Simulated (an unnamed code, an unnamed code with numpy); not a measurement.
# BaC2: photoexcited carriers and the lattice, part 2 of 2

Aim: how do the phonons, stress and gap of BaC2 respond when electrons are lifted over the gap? The cell was relaxed beforehand at this level; its volume lies 8.6 % under that of the starting entry.

unnamed code; DFT LDA, scalar-relativistic, plane waves, PAW.

So far. Step 3 (Ground state, excited electrons 0 e/cell): At this level the gap is 1.22 eV on the k-mesh of the self-consistent run, which can miss the band edges. The relaxed cell has a = 4.258, c = 7.114 Å (conventional setting).

### Step 7. Self-consistent run, excited carriers

File input.yaml:

```yaml
crystal:
  lattice:
    - [-2.1291233113, 2.1291233113, 3.5568106503]
    - [2.1291233113, -2.1291233113, 3.5568106503]
    - [2.1291233113, 2.1291233113, -3.5568106503]
  atoms:
    - { symbol: Ba, position: [0.0, 0.0, 0.0] }
    - { symbol: C, position: [0.5880806507, 0.5880806507, 0.0] }
    - { symbol: C, position: [0.4119193493, 0.4119193493, 0.0] }
kpoints:
  mp_grid: { grid: [12, 12, 12] }
hamiltonian:
  xc: lda
scf:
  occupations: { method: fermi_dirac, width: 0.026, conduction_electrons: 0.12 }
  n_extra_bands: 9
output:
  forces: true
  stress: true
  eigenvalues: true
  populations: true
```

On the command line:

```console
> dft run input.yaml --threads 4 --pin off --max-ram 8192MiB --backend cpu --events-out ev --progress --plain --runs-dir out
```

Numbers of over 12 decimals in the logs are rounded to 6 here.

Output:

```text
[...]
Crystal: 3 atoms, lattice volume = 64.494 Å³
Basis set: ecut = 420 eV, 1251 PW (Γ)
Bands: 19, of which v1, the nominal top of the filled ones, is band 9 counted from 1 (8 counted from 0)
Symmetry: 16 space group operations
[...]
k-points: 163 of 1728
[...]
k-point 2: bands = [... 5 lower, 2.5145, 3.0207, 3.7863, 4.0893, 7.5878, 9.2036, 9.8098, 10.8599, ... 6 higher]
  k-point 162: bands = [... 5 lower, 2.3100, 4.0252, 4.0252, 4.7650, 7.7230, 11.5276, 11.5523, 11.5523, ... 6 higher]
--- Löwdin populations: 3 sites ---
  site symbol       q [e]
     0     Ba      8.3642
     1      C      4.6799
     2      C      4.6799
  spilling = 0.015330 (of n_electrons = 18.000000)
[key lines of the parts left out:]
SCF converged after 8 iterations
Free energy (F): -6264.750142 eV
Fermi energy:    5.991803 (holes 5.034335, electrons 6.949271) eV
P = ⅓ Tr σ = -0.7030 GPa (-7.030 kbar)
```

Elapsed: 3.6 s, on 4 threads of Intel Xeon Platinum 8259CL at 2.50GHz (Skylake/Cascade Lake), shared host; peak memory 0.49 GiB; 13 s of CPU time.

The largest force, 0.36 eV/Å, shows that the atoms would still move at this level, mesh and basis.

### Step 8. Phonons, excited electrons 0.12 e/cell

input.yaml, as its differences from that of step 7:

```diff
@@ -17,5 +17,5 @@
 output:
-  forces: true
-  stress: true
   eigenvalues: true
-  populations: true
+phonons:
+  method: fd
+  supercell: [1, 1, 1]
```

Output:

```text
[...]
Crystal: 3 atoms, lattice volume = 64.494 Å³
Basis set: ecut = 420 eV, 1251 PW (Γ)
Bands: 19, of which v1, the nominal top of the filled ones, is band 9 counted from 1 (8 counted from 0)
Symmetry: 16 space group operations
k-points: 163 of 1728
[...]
SCF iter   1: F=—  HF=-6265.638723 eV  |F-HF|=—  |Δ(HF+E_count)|=         —  Δρ=6.74e-2  dr2=2.71e0  ethr=3.10e-3  ⟨swp⟩=7.2  Hψ=21747  notcnv=0  defer=31
[...]
k-point 2: bands = [... 5 lower, 2.5145, 3.0208, 3.7863, 4.0893, 7.5878, 9.2037, 9.8098, 10.8599, ... 6 higher]
  k-point 162: bands = [... 5 lower, 2.3101, 4.0253, 4.0253, 4.7650, 7.7230, 11.5276, 11.5523, 11.5523, ... 6 higher]
[...]
ASR residual: 2.473e-4 → 0.000e0 eV/Å²; symmetrization residual: 7.157e-5 eV/Å²
  largest component of a force at the reference: 3.6e-1 eV/Å
  ASR residual per site (eV/Å²): 1.63e-4 2.47e-4 2.47e-4
  Γ frequencies (cm⁻¹): 0.00 0.00 0.00 92.03 92.03 184.07 184.07 208.49 1877.54
[...]
[key lines of the parts left out:]
SCF converged after 10 iterations
Free energy (F): -6264.750142 eV
Fermi energy:    5.991813 (holes 5.034353, electrons 6.949274) eV
```

Wall time 28 s (4 threads); peak memory 0.98 GiB; 1.8 min of CPU time.

### Step 9. Self-consistent run, excited carriers

input.yaml, the sections that differ from step 8:

```yaml
scf:
  occupations: { method: fermi_dirac, width: 0.026, conduction_electrons: 0.3 }
  n_extra_bands: 9
output:
  forces: true
  stress: true
  eigenvalues: true
  populations: true
# crystal, kpoints, hamiltonian: as in step 8
# phonons: removed
```

Output:

```text
[...]
Crystal: 3 atoms, lattice volume = 64.494 Å³
Basis set: ecut = 420 eV, 1251 PW (Γ)
Bands: 19, of which v1, the nominal top of the filled ones, is band 9 counted from 1 (8 counted from 0)
Symmetry: 16 space group operations
[...]
k-points: 163 of 1728
[...]
k-point 2: bands = [... 5 lower, 2.3547, 2.8995, 3.6409, 3.9661, 7.5460, 9.1417, 9.8273, 10.8494, ... 6 higher]
  k-point 162: bands = [... 5 lower, 2.1765, 3.9030, 3.9030, 4.5732, 7.7385, 11.4410, 11.4410, 11.5077, ... 6 higher]
--- Löwdin populations: 3 sites ---
  site symbol       q [e]
     0     Ba      8.3389
     1      C      4.6673
     2      C      4.6673
  spilling = 0.018140 (of n_electrons = 18.000000)
[key lines of the parts left out:]
SCF converged after 8 iterations
Free energy (F): -6264.347196 eV
Fermi energy:    6.085330 (holes 4.798401, electrons 7.372259) eV
P = ⅓ Tr σ = -1.5184 GPa (-15.184 kbar)
```

Run time: 3.5 s. Hardware: 4 threads; peak memory 0.5 GiB; 13 s of CPU time.

### Step 10. Phonons, excited electrons 0.3 e/cell

input.yaml, as its differences from that of step 9:

```diff
@@ -17,5 +17,5 @@
 output:
-  forces: true
-  stress: true
   eigenvalues: true
-  populations: true
+phonons:
+  method: fd
+  supercell: [1, 1, 1]
```

Output:

```text
[...]
Crystal: 3 atoms, lattice volume = 64.494 Å³
Basis set: ecut = 420 eV, 1251 PW (Γ)
Bands: 19, of which v1, the nominal top of the filled ones, is band 9 counted from 1 (8 counted from 0)
Symmetry: 16 space group operations
k-points: 163 of 1728
[...]
SCF iter   1: F=—  HF=-6265.082533 eV  |F-HF|=—  |Δ(HF+E_count)|=         —  Δρ=6.13e-2  dr2=2.24e0  ethr=3.10e-3  ⟨swp⟩=7.2  Hψ=21747  notcnv=0  defer=31
[...]
k-point 162: bands = [... 5 lower, 2.1765, 3.9030, 3.9030, 4.5732, 7.7385, 11.4410, 11.4410, 11.5077, ... 6 higher]
[...]
ASR residual: 2.386e-4 → 0.000e0 eV/Å²; symmetrization residual: 7.343e-5 eV/Å²
  largest component of a force at the reference: 9.3e-1 eV/Å
  ASR residual per site (eV/Å²): 1.49e-4 2.39e-4 2.39e-4
  Γ frequencies (cm⁻¹): 0.00 0.00 0.00 118.67 118.67 200.56 200.56 220.08 1870.84
[...]
[key lines of the parts left out:]
SCF converged after 10 iterations
Free energy (F): -6264.347196 eV
Fermi energy:    6.085333 (holes 4.798407, electrons 7.372259) eV
```

Elapsed: 28 s, on 4 threads; peak memory 0.98 GiB.

### Step 11. The series

This step: DFT LDA, scalar-relativistic, plane waves, PAW (unnamed code with numpy post-processing).

At the cell of the ground state; adiabatic phonons, no LO-TO term. Series, by row:

```csv
x electrons a cell held in the conduction bands (e/cell),carriers (cm^-3),pressure change (GPa),gap between the band sets (eV),Fermi level - valence top (eV),largest force component (eV/Å),highest Γ mode (cm⁻¹),lowest optical Γ mode (cm⁻¹),lowest mode off Γ (cm⁻¹)
0,0,0,1.222,-,1.00e-4,1883,149.8,-
0.03,4.65e20,-0.193,1.247,-,0.0879,1881,127.7,-
0.12,1.86e21,-0.698,1.322,-,0.3553,1878,92,-
0.3,4.65e21,-1.513,1.472,-,0.9271,1871,118.7,-
```

The frequency by x electrons a cell held in the conduction bands:

```csv
x electrons a cell held in the conduction bands (e/cell),highest Γ mode (cm⁻¹),lowest optical Γ mode (cm⁻¹)
0.000,1883,150
0.030,1881,128
0.120,1878,92
0.300,1871,119
```

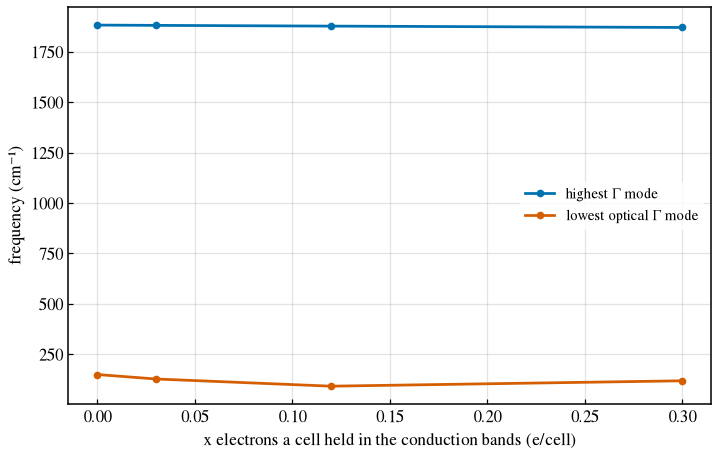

Frequency, plotted against x electrons a cell held in the conduction bands.

### Step 12. Outcome

```yaml
x_electrons_a_cell_held_in_the_conduction_bands_e_cell_first_and_last: 0 and 0.3
carriers_cm_minus_3_first_and_last: 0 and 4.65e21
pressure_change_gpa_first_and_last: 0 and -1.513
gap_between_the_band_sets_ev_first_and_last: 1.222 and 1.472
largest_force_component_ev_a_first_and_last: 1.00e-4 and 0.9271
highest_gamma_mode_cm_minus1_first_and_last: 1883 and 1871
lowest_optical_gamma_mode_cm_minus1_first_and_last: 149.8 and 118.7
```

**Reading.** With 0.3 excited electrons a cell the highest zone-centre frequency falls by 0.6 %. The highest zone-centre frequency goes from 1883 to 1871 cm⁻¹ at the last point. At the last point the carriers lower the mean pressure on the clamped cell by 1.5 GPa. Frequencies are ranked by size, not followed by pattern, so where modes cross a single mode can soften far more than these figures show. In the members of the series only the zone centre was solved for the phonons. The ions stay at their ground-state places. The gap column is the Kohn–Sham value and leaves out the change in screened exchange among the carriers. Electrons and holes keep separate Fermi levels, as after a light pulse and before recombination. Spin–orbit coupling is left out, which can shift and split bands of the heavier elements.

[Launcher and loader lines and one remark on files are left out of these logs.]

[Logs are printed without paths, hosts, clocks, repeated set-up lines and the standing remarks that a program may print on its own settings, such as how far it seeks lower states.]

[Hosts, paths, dates, database ids (printed as entryN), source tags and the programs' standing remarks are cut or masked in the printed files.]
